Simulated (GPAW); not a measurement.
**Magnetic state of MnGaGe from several starts**

A self-consistent run ends on one state, which hangs on the start. Several orders of MnGaGe are started in GPAW and their energies compared.

Main program and level: GPAW 26.7.0; PBE; plane waves with GPAW's PAW setups, scalar-relativistic.

## Step 1: Starting point

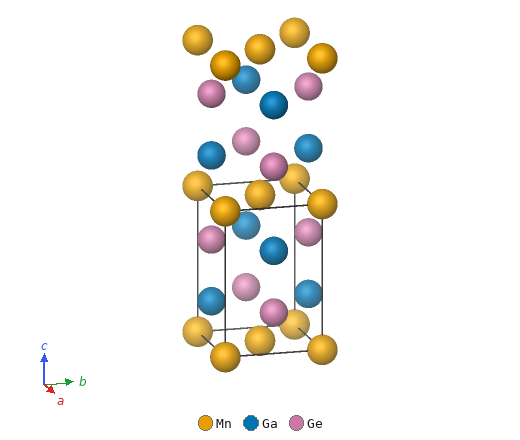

Start, viewed slightly off an axis; manganese orange, gallium blue, germanium pink. 1×1×2 cells are drawn. Some periodic images of atoms are drawn too.

The cell comes from a database of computed structures and need not be the stable phase.

## Step 2: Order 1, typed as ferro ++

The parallel start comes first: it fits the smallest cell, keeps the most symmetry and shows whether parallel moments form.

order1.py

```python
import json
import numpy as np
from ase import Atoms
from ase.parallel import paropen, parprint
from gpaw import GPAW

atoms = Atoms(['Mn', 'Mn', 'Ga', 'Ga', 'Ge', 'Ge'],
    cell=[[3.945957, 0.0, 0.0],
         [0.0, 3.945957, 0.0],
         [0.0, 0.0, 5.910882]],
    scaled_positions=[[0.0, 0.0, 0.0],
         [0.5, 0.5, 0.0],
         [0.0, 0.5, 0.703773],
         [0.5, 0.0, 0.296227],
         [0.0, 0.5, 0.280947],
         [0.5, 0.0, 0.719053]],
    pbc=True,
    magmoms=[3.5, 3.5, 0.0, 0.0, 0.0, 0.0])
atoms.calc = GPAW(mode={'name': 'pw', 'ecut': 550},
    xc='PBE',
    kpts={'size': (8, 8, 8), 'gamma': True},
    occupations={'name': 'fermi-dirac', 'width': 0.05},
    convergence={'density': 1e-05, 'energy': 1e-05},
    maxiter=200,
    symmetry={'tolerance': 1e-4},
    txt='order1.txt')
e = atoms.get_potential_energy(force_consistent=True)
res = {'free_energy': e, 'energy_sigma0': atoms.get_potential_energy(), 'fermi_energy': atoms.calc.get_fermi_level()}
res['moments'] = atoms.get_magnetic_moments().tolist()
res['total'] = atoms.get_magnetic_moment()
parprint('site moments (muB):', np.round(res['moments'], 3))
parprint(f"total moment: {res['total']:.3f} muB")
parprint(f'free energy: {e:.6f} eV')
atoms.calc.write('order1.gpw')
with paropen('results.json', 'w') as f:
    json.dump(res, f)
```

Launch:

```console
> OMP_NUM_THREADS=1 mpirun -n 4 gpaw python order1.py > order1.log
```

Output:

```text
site moments (muB): [ 2.114  2.114 -0.032 -0.032 -0.042 -0.042]
total moment: 4.137 muB
free energy: -34.920337 eV

--- order1.txt ---
Input parameters:
  mode=PW(ecut=550),
  convergence={'density': 1e-05, 'energy': 1e-05},
  kpts=MonkhorstPack(size=(8, 8, 8), gamma=True),
  maxiter=200,
  occupations=Occupations(name='fermi-dirac', width=0.05),
  symmetry=Symmetry(tolerance=0.0001),
  xc=XC(name='PBE')

Diagonalizing LCAO Hamiltonian
Converting LCAO to pw mode
   .---------.
  /|         |
 * |         |
 |Ga         |
 | |  Ge     |
 | |         |
 |Ge         |
 | .--Ga-----.
 |/    Mn   /
 Mn--------*

Atoms  # Å, Bohr magnetons
|   | symbol |        x |        y |        z |    initial magnetic moments |
|---|--------|----------|----------|----------|-----------------------------|
| 0 |     Mn | 0.000000 | 0.000000 | 0.000000 | ( 0.0000,  0.0000,  3.5000) |
| 1 |     Mn | 1.972978 | 1.972978 | 0.000000 | ( 0.0000,  0.0000,  3.5000) |
| 2 |     Ga | 0.000000 | 1.972978 | 4.159919 | ( 0.0000,  0.0000,  0.0000) |
| 3 |     Ga | 1.972978 | 0.000000 | 1.750963 | ( 0.0000,  0.0000,  0.0000) |
| 4 |     Ge | 0.000000 | 1.972978 | 1.660645 | ( 0.0000,  0.0000,  0.0000) |
| 5 |     Ge | 1.972978 | 0.000000 | 4.250237 | ( 0.0000,  0.0000,  0.0000) |

Unit cell  # Å
| periodic |        x |        y |        z |  lengths |    angles |
|----------|----------|----------|----------|----------|-----------|
|      yes | 3.945957 | 0.000000 | 0.000000 | 3.945957 | 90.000000 |
|      yes | 0.000000 | 3.945957 | 0.000000 | 3.945957 | 90.000000 |
|      yes | 0.000000 | 0.000000 | 5.910882 | 5.910882 | 90.000000 |

Number of symmetries: 8

BZ-sampling:
  Number of BZ points: 512
  Number of IBZ points: 75

  Monkhorst-Pack size: [8, 8, 8]
  Monkhorst-Pack shift: [0.0625, 0.0625, 0.0625]

K-points  # in reciprocal-cell coordinates
|     |                                coordinates |     weight |
|-----|--------------------------------------------|------------|
|   0 | (  0.00000000,   0.00000000,   0.00000000) | 0.00195312 |
|   1 | (  0.00000000,   0.00000000,   0.12500000) | 0.00390625 |
|   2 | (  0.00000000,   0.00000000,   0.25000000) | 0.00390625 |
|   3 | (  0.00000000,   0.00000000,   0.37500000) | 0.00390625 |
|   4 | (  0.00000000,   0.00000000,   0.50000000) | 0.00195312 |
|   5 | (  0.12500000,   0.00000000,   0.00000000) | 0.00781250 |
|   6 | (  0.12500000,   0.00000000,   0.12500000) | 0.01562500 |
|   7 | (  0.12500000,   0.00000000,   0.25000000) | 0.01562500 |
|   8 | (  0.12500000,   0.00000000,   0.37500000) | 0.01562500 |
|   9 | (  0.12500000,   0.00000000,   0.50000000) | 0.00781250 |
| ... |                                            |            |
|  74 | (  0.50000000,   0.50000000,   0.50000000) | 0.00195312 |

Plane wave coefficients: 2731
Cutoff: 550.0 eV

Spin-components: 2 (collinear spins)
Bands:           35
Projectors:      32
Spin-degeneracy: 1
Datatype:        complex128

Parallelization:
  kpt:    4
  domain: 1
  band:   1

Density:
  Valence electrons: 44.0
  Components: 2
  Grid points: [24 24 32]
  Charge: 0.0  # |e|

Potential:
  Grid points: [24 24 32]

species:
  Mn:
    name:    Manganese
    Z:       25.0
    valence: 15
    core:    10
    charge:  0.0  # [|e|]
    compensation charges:
      type: gauss
      rc: 0.38  # [Å]
      lmax: 2
    cutoffs:
      filter: 2.14  # [Å]
      core: 0.86  # [Å]
    projectors
    | kind |    occ | energy [eV] | rcut [Å] |
    |------|--------|-------------|----------|
    |   3s |  2.000 |     -85.859 |    1.275 |
    |   4s |  2.000 |      -5.106 |    1.275 |
    |   3p |  6.000 |     -54.597 |    1.281 |
    |   4p |  0.000 |      -1.371 |    1.281 |
    |   3d |  5.000 |      -6.771 |    1.138 |
    |    d |        |      20.441 |    1.138 |

    Using partial waves for Mn as LCAO basis

  Ga:
    name:    Gallium
    Z:       31.0
    valence: 3
    core:    28
    charge:  0.0  # [|e|]
    compensation charges:
      type: gauss
      rc: 0.37  # [Å]
      lmax: 2
    cutoffs:
      filter: 2.06  # [Å]
      core: 4.17  # [Å]
    projectors
    | kind |    occ | energy [eV] | rcut [Å] |
    |------|--------|-------------|----------|
    |   4s |  2.000 |      -8.945 |    1.164 |
    |   4p |  1.000 |      -2.580 |    1.164 |
    |    s |        |      18.266 |    1.164 |
    |    p |        |      24.631 |    1.164 |
    |    d |        |       0.000 |    1.164 |

    Using partial waves for Ga as LCAO basis

  Ge:
    name:    Germanium
    Z:       32.0
    valence: 4
    core:    28
    charge:  0.0  # [|e|]
    compensation charges:
      type: gauss
      rc: 0.32  # [Å]
      lmax: 2
    cutoffs:
      filter: 1.77  # [Å]
      core: 3.42  # [Å]
    projectors
    | kind |    occ | energy [eV] | rcut [Å] |
    |------|--------|-------------|----------|
    |   4s |  2.000 |     -11.726 |    1.005 |
    |   4p |  2.000 |      -3.896 |    1.005 |
    |    s |        |      15.485 |    1.005 |
    |    p |        |      23.315 |    1.005 |
    |    d |        |       0.000 |    1.005 |

    Using partial waves for Ge as LCAO basis

Reference energy: -282992.794908  # eV

eigensolver:
  PPCG
  Converge bands: occupied
  niter=2

density mixing:
  MSR1-Mixer
  Pratt-step length: 0.05
  Maximum mixing coefficient: 0.75
  Old densities: 10
  SVD Regularization: 0.005
  Good broyden scale: 1.0
  Trust region scale: 1.0
  Backstep threshold: 4.0
  History deletion threshold: 6.0
  Fourier metric: weight=20.0, sigma=0.015

occupation numbers:
  Fermi-Dirac:
    width: 0.0500  # eV

poisson solver:
  ecut: 4400.0  # eV

xc functional:
  name: PBE with 2 nearest neighbor stencil

convergence criteria:
- Maximum integral of absolute [dens]ity change: 1e-05 electrons / valence electron
- Maximum [total energy] change in last 3 cyles: 1e-05 eV / valence electron
- Maximum integral of absolute [eigenst]ate change: 4e-08 eV^2 / valence electron
maximum number of iterations: 200

SCF iterations
|iter     |      energy | eigst |  dens |  magmom |
|---------|-------------|-------|-------|---------|
|iter:   1|       0s |  -36.027424 | +0.31 |       |  +7.0177|
|iter:   2|       5s |  -35.087058 | -1.52 | -0.87 |  +6.9095|
|iter:   3|      11s |  -34.630344 | -1.74 | -0.97 |  +6.5448|
|iter:   4|      16s |  -34.735478 | -2.48 | -1.15 |  +5.8487|
|iter:   5|      21s |  -34.853893 | -2.38 | -1.35 |  +5.0618|
|iter:   6|      26s |  -35.074674 | -2.31 | -1.75 |  +4.7339|
|iter:   7|      31s |  -34.891998 | -2.40 | -1.44 |  +4.5682|
|iter:   8|      37s |  -34.902493 | -3.32 | -2.01 |  +4.3447|
|iter:   9|      42s |  -34.905941 | -3.66 | -2.27 |  +4.2141|
|iter:  10|      47s |  -34.905877 | -4.09 | -2.60 |  +4.1327|
|iter:  11|      52s |  -34.905926c| -5.47 | -3.23 |  +4.1343|
|iter:  12|      58s |  -34.905946c| -6.05 | -3.61 |  +4.1375|
|iter:  13|      63s |  -34.905945c| -6.61 | -4.06 |  +4.1391|
|iter:  14|      68s |  -34.905941c| -7.55c| -4.41 |  +4.1384|
|iter:  15|      73s |  -34.905935c| -8.10c| -4.46 |  +4.1380|
|iter:  16|      76s |  -34.905931c| -7.87c| -4.98 |  +4.1375|
|iter:  17|      78s |  -34.905931c| -8.36c| -5.42c|  +4.1374|

Converged in 17 steps
Energy contributions relative to reference atoms: (reference = -282992.794908)

Energy contributions:
  Kinetic:          52.879969
  Coulomb:         -42.617619
  Zero:              0.436094
  External:          0.000000
  Xc:              -45.589968
  Entropy:          -0.028813
  Spinorbit:         0.000000
  ----------------------------
  Free energy:     -34.920337
  Extrapolated:    -34.905931

dipole moment: (-31.783141, -31.783141, -26.494263)  # |e|*Ang

Total magnetic moment: (0.000000, 0.000000, 4.137411)

Local magnetic moments
|        x |        y |         z |
|----------|----------|-----------|
| 0.000000 | 0.000000 |  2.114337 |  # Mn   0
| 0.000000 | 0.000000 |  2.114242 |  # Mn   1
| 0.000000 | 0.000000 | -0.032085 |  # Ga   2
| 0.000000 | 0.000000 | -0.032085 |  # Ga   3
| 0.000000 | 0.000000 | -0.041846 |  # Ge   4
| 0.000000 | 0.000000 | -0.041846 |  # Ge   5

Fermi level: 8.702
Eigenvalues  # (at kpt = [0.000, 0.000, 0.000])
| band index |      eig [eV] | occ [0-1] |      eig [eV] | occ [0-1] |
|------------|---------------|-----------|---------------|-----------|
|          0 |       -71.613 |     1.000 |       -69.270 |     1.000 |
|        ... |               |           |               |           |
|         15 |         5.885 |     1.000 |         5.973 |     1.000 |
|         16 |         5.885 |     1.000 |         6.603 |     1.000 |
|         17 |         6.063 |     1.000 |         6.847 |     1.000 |
|         18 |         6.741 |     1.000 |         7.948 |     1.000 |
|         19 |         6.990 |     1.000 |         8.165 |     1.000 |
|         20 |         7.148 |     1.000 |         8.353 |     0.999 |
|         21 |         7.148 |     1.000 |         9.255 |     0.000 |
|         22 |         7.603 |     1.000 |         9.255 |     0.000 |
|         23 |         8.041 |     1.000 |        10.334 |     0.000 |
|         24 |         8.867 |     0.035 |        10.374 |     0.000 |
|         25 |        11.215 |     0.000 |        12.207 |     0.000 |
|         26 |        11.215 |     0.000 |        12.207 |     0.000 |
|         27 |        12.289 |     0.000 |        13.035 |     0.000 |
|         28 |        12.335 |     0.000 |        13.184 |     0.000 |
|         29 |        13.378 |     0.000 |        13.590 |     0.000 |
|        ... |               |           |               |           |
|         34 |        14.945 |     0.000 |        15.037 |     0.000 |

No gap
No difference between direct/indirect transitions
```

Elapsed: 89 s, on 4 MPI ranks of Arm Neoverse V2, shared host; peak memory 1.1 GiB.

Spin moment in the augmentation sphere by atom:

```csv
atom,spin moment in the augmentation sphere (μB)
Mn1,2.11
Mn2,2.11
Ga3,-0.03
Ga4,-0.03
Ge5,-0.04
Ge6,-0.04
```

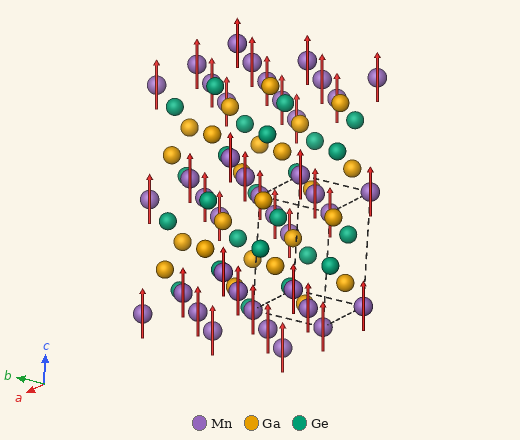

Spin moment in the augmentation sphere as arrows, the longest 2.11 μB. Up and down stand for the sign. Arrows give size and sign along the axis of quantisation, drawn up and down the page. 2×2×2 cells are drawn. Some periodic images of atoms are drawn too.

Read from the output:

- magnetization: 4.137 μB
- final state: ferromagnetic

After 17 cycles the largest moment stands at 2.11 μB.

## Step 3: Start 2: antiferro +-

Reversing part of the moments tests the sign of the couplings between them.

order2.py is the script of step 2 with these lines changed:

```diff
@@ -17,3 +17,3 @@
     pbc=True,
-    magmoms=[3.5, 3.5, 0.0, 0.0, 0.0, 0.0])
+    magmoms=[3.5, -3.5, 0.0, 0.0, 0.0, 0.0])
 atoms.calc = GPAW(mode={'name': 'pw', 'ecut': 550},
@@ -25,3 +25,3 @@
     symmetry={'tolerance': 1e-4},
-    txt='order1.txt')
+    txt='order2.txt')
 e = atoms.get_potential_energy(force_consistent=True)
@@ -33,3 +33,3 @@
 parprint(f'free energy: {e:.6f} eV')
-atoms.calc.write('order1.gpw')
+atoms.calc.write('order2.gpw')
 with paropen('results.json', 'w') as f:
```

Launch:

```console
> OMP_NUM_THREADS=1 mpirun -n 4 gpaw python order2.py > order2.log
```

Output:

```text
site moments (muB): [ 2.507 -2.507 -0.    -0.    -0.    -0.   ]
total moment: -0.000 muB
free energy: -34.706993 eV

--- order2.txt ---
Input parameters:
  mode=PW(ecut=550),
  convergence={'density': 1e-05, 'energy': 1e-05},
  kpts=MonkhorstPack(size=(8, 8, 8), gamma=True),
  maxiter=200,
  occupations=Occupations(name='fermi-dirac', width=0.05),
  symmetry=Symmetry(tolerance=0.0001),
  xc=XC(name='PBE')

Diagonalizing LCAO Hamiltonian
Converting LCAO to pw mode
   .---------.
  /|         |
 * |         |
 |Ga         |
 | |  Ge     |
 | |         |
 |Ge         |
 | .--Ga-----.
 |/    Mn   /
 Mn--------*

Atoms  # Å, Bohr magnetons
|   | symbol |        x |        y |        z |    initial magnetic moments |
|---|--------|----------|----------|----------|-----------------------------|
| 0 |     Mn | 0.000000 | 0.000000 | 0.000000 | ( 0.0000,  0.0000,  3.5000) |
| 1 |     Mn | 1.972978 | 1.972978 | 0.000000 | ( 0.0000,  0.0000, -3.5000) |
| 2 |     Ga | 0.000000 | 1.972978 | 4.159919 | ( 0.0000,  0.0000,  0.0000) |
| 3 |     Ga | 1.972978 | 0.000000 | 1.750963 | ( 0.0000,  0.0000,  0.0000) |
| 4 |     Ge | 0.000000 | 1.972978 | 1.660645 | ( 0.0000,  0.0000,  0.0000) |
| 5 |     Ge | 1.972978 | 0.000000 | 4.250237 | ( 0.0000,  0.0000,  0.0000) |

Unit cell  # Å
| periodic |        x |        y |        z |  lengths |    angles |
|----------|----------|----------|----------|----------|-----------|
|      yes | 3.945957 | 0.000000 | 0.000000 | 3.945957 | 90.000000 |
|      yes | 0.000000 | 3.945957 | 0.000000 | 3.945957 | 90.000000 |
|      yes | 0.000000 | 0.000000 | 5.910882 | 5.910882 | 90.000000 |

Number of symmetries: 8

BZ-sampling:
  Number of BZ points: 512
  Number of IBZ points: 75

  Monkhorst-Pack size: [8, 8, 8]
  Monkhorst-Pack shift: [0.0625, 0.0625, 0.0625]

Plane wave coefficients: 2731
Cutoff: 550.0 eV

Spin-components: 2 (collinear spins)
Bands:           31
Projectors:      32
Spin-degeneracy: 1
Datatype:        complex128

Parallelization:
  kpt:    4
  domain: 1
  band:   1

Density:
  Valence electrons: 44.0
  Components: 2
  Grid points: [24 24 32]
  Charge: 0.0  # |e|

Potential:
  Grid points: [24 24 32]

[... setups left out ...]
Reference energy: -282992.794908  # eV

eigensolver:
  PPCG
  Converge bands: occupied
  niter=2

density mixing:
  MSR1-Mixer
  Pratt-step length: 0.05
  Maximum mixing coefficient: 0.75
  Old densities: 10
  SVD Regularization: 0.005
  Good broyden scale: 1.0
  Trust region scale: 1.0
  Backstep threshold: 4.0
  History deletion threshold: 6.0
  Fourier metric: weight=20.0, sigma=0.015

occupation numbers:
  Fermi-Dirac:
    width: 0.0500  # eV

poisson solver:
  ecut: 4400.0  # eV

xc functional:
  name: PBE with 2 nearest neighbor stencil

convergence criteria:
- Maximum integral of absolute [dens]ity change: 1e-05 electrons / valence electron
- Maximum [total energy] change in last 3 cyles: 1e-05 eV / valence electron
- Maximum integral of absolute [eigenst]ate change: 4e-08 eV^2 / valence electron
maximum number of iterations: 200

SCF iterations
|iter     |      energy | eigst |  dens |  magmom |
|---------|-------------|-------|-------|---------|
|iter:   1|       0s |  -35.966014 | +0.27 |       |  +0.0000|
|iter:   2|       5s |  -35.020740 | -1.26 | -0.90 |  -0.0000|
|iter:   3|      10s |  -34.611611 | -1.44 | -1.03 |  +0.0000|
|iter:   4|      14s |  -34.618164 | -2.42 | -1.22 |  +0.0000|
|iter:   5|      19s |  -34.667800 | -2.63 | -1.47 |  +0.0000|
|iter:   6|      23s |  -34.686167 | -3.13 | -1.85 |  -0.0000|
|iter:   7|      28s |  -34.690698 | -3.76 | -2.27 |  +0.0000|
|iter:   8|      33s |  -34.692408 | -3.77 | -2.54 |  -0.0000|
|iter:   9|      37s |  -34.692533 | -4.77 | -2.83 |  +0.0002|
|iter:  10|      42s |  -34.692537c| -5.04 | -3.13 |  -0.0002|
|iter:  11|      47s |  -34.692492c| -5.55 | -3.15 |  +0.0000|
|iter:  12|      52s |  -34.692494c| -6.52 | -3.84 |  -0.0000|
|iter:  13|      56s |  -34.692494c| -6.95 | -4.24 |  -0.0000|
|iter:  14|      59s |  -34.692494c| -8.08c| -4.94 |  -0.0000|
|iter:  15|      61s |  -34.692494c| -8.43c| -5.38c|  -0.0000|

Converged in 15 steps
Energy contributions relative to reference atoms: (reference = -282992.794908)

Energy contributions:
  Kinetic:          61.307340
  Coulomb:         -49.437319
  Zero:              0.417851
  External:          0.000000
  Xc:              -46.965866
  Entropy:          -0.028999
  Spinorbit:         0.000000
  ----------------------------
  Free energy:     -34.706993
  Extrapolated:    -34.692494

dipole moment: (-31.781244, -31.781244, -26.461841)  # |e|*Ang

Total magnetic moment: (0.000000, 0.000000, -0.000001)

Local magnetic moments
|        x |        y |         z |
|----------|----------|-----------|
| 0.000000 | 0.000000 |  2.507109 |  # Mn   0
| 0.000000 | 0.000000 | -2.507110 |  # Mn   1
| 0.000000 | 0.000000 | -0.000000 |  # Ga   2
| 0.000000 | 0.000000 | -0.000000 |  # Ga   3
| 0.000000 | 0.000000 | -0.000000 |  # Ge   4
| 0.000000 | 0.000000 | -0.000000 |  # Ge   5

Fermi level: 8.588
Eigenvalues  # (at kpt = [0.000, 0.000, 0.000])
| band index |      eig [eV] | occ [0-1] |      eig [eV] | occ [0-1] |
|------------|---------------|-----------|---------------|-----------|
|          0 |       -71.758 |     1.000 |       -71.758 |     1.000 |
|        ... |               |           |               |           |
|         15 |         5.911 |     1.000 |         5.911 |     1.000 |
|         16 |         5.978 |     1.000 |         5.978 |     1.000 |
|         17 |         6.162 |     1.000 |         6.162 |     1.000 |
|         18 |         6.710 |     1.000 |         6.710 |     1.000 |
|         19 |         8.027 |     1.000 |         8.027 |     1.000 |
|         20 |         8.284 |     0.998 |         8.284 |     0.998 |
|         21 |         8.284 |     0.998 |         8.284 |     0.998 |
|         22 |         8.515 |     0.810 |         8.515 |     0.810 |
|         23 |         8.952 |     0.001 |         8.952 |     0.001 |
|         24 |         9.865 |     0.000 |         9.865 |     0.000 |
|         25 |        11.876 |     0.000 |        11.876 |     0.000 |
|         26 |        11.876 |     0.000 |        11.876 |     0.000 |
|         27 |        12.793 |     0.000 |        12.793 |     0.000 |
|         28 |        12.942 |     0.000 |        12.942 |     0.000 |
|         29 |        13.451 |     0.000 |        13.451 |     0.000 |
|         30 |        13.451 |     0.000 |        13.451 |     0.000 |

No gap
No difference between direct/indirect transitions
```

It took 70 s on 4 MPI ranks; peak memory 1.1 GiB.

Spin moment in the augmentation sphere by atom:

```csv
atom,spin moment in the augmentation sphere (μB)
Mn1,2.51
Mn2,-2.51
Ga3,0.00
Ga4,0.00
Ge5,0.00
Ge6,0.00
```

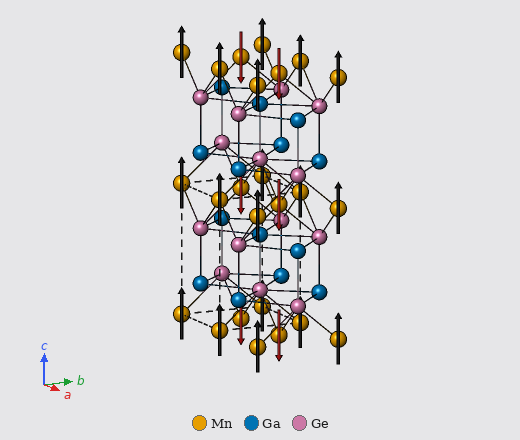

Spin moment in the augmentation sphere as arrows, the longest 2.51 μB. Up and down stand for the sign. Arrows give size and sign along the axis of quantisation, drawn up and down the page. The two directions have two colours. 2×1×2 cells are drawn. Some periodic images of atoms are drawn too.

Read from the output:

```yaml
magnetization: 0 μB
final_state: antiferromagnetic
```

It lies 107 meV a seeded atom over the first start, and its largest moment is 2.51 μB against 2.11 μB.

[end of part 1 of 2]

[Logs and program files are shortened in this print: banners, set-up blocks, solver, clock and traceback lines can be left out without a mark of their own.]

[Logs are printed without paths, hosts, clocks, repeated set-up lines and the standing remarks that a program may print on its own settings, such as how far it seeks lower states.]

[Hosts, paths, dates, database ids (printed as entryN), source tags and the programs' standing remarks are cut or masked in the printed files.]

[Where a cell is said to come from a database of computed structures, the database is the Materials Project.]
